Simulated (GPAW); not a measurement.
# Band structure of BaTiO₃

BaTiO₃ (space group P4mm, No. 99), a = 4.000 Å and c = 4.018 Å. The bands below were computed with PBE in GPAW (a plane-wave cutoff of 600 eV). Dots are the computed points. Zero is the top of the valence band.

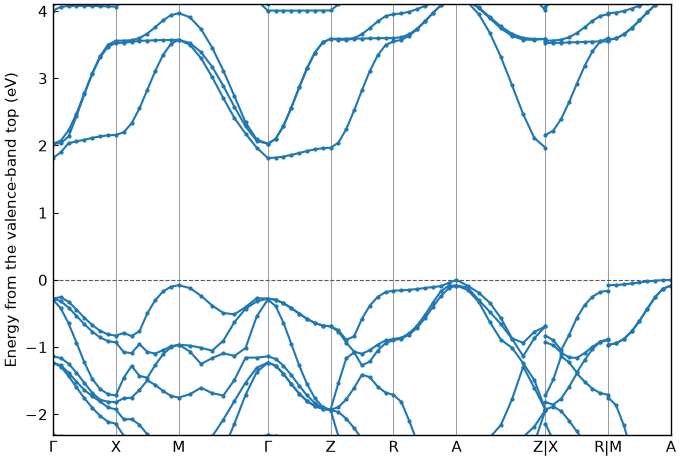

On the lines shown, the highest filled state is at A, the lowest empty one at Γ. The gap between them is 1.81 eV and indirect; the smallest vertical gap is 2.09 eV, at Γ. PBE as a rule gives too small a gap, so the measured one is probably larger. The run leaves out spin–orbit coupling, which splits some of these bands by up to a few tenths of an eV.

```
point  highest filled (eV)  lowest empty (eV)  difference (eV)
    Γ                −0.28               1.81             2.09
    X                −0.83               2.16             2.99
    M                −0.08               3.57             3.65
    Z                −0.69               1.97             2.66
    R                −0.16               3.55             3.71
    A                 0.00               4.20             4.20
```

Some of these levels lie outside the frame of the plot.

Wall times in the study that this comes from, which may hold more runs than are used here (GPAW, PBE, BaTiO3, 5 atoms, cutoff 600 eV), all on 4 MPI ranks of Arm Neoverse V2, shared host:

| run | k-mesh | wall time |
| --- | --- | --- |
| SCF | 6×6×6 | 13 s |
| bands | – | 15 s |

Each time is that of one step. Some steps read the files of earlier runs, which need not all be listed here.
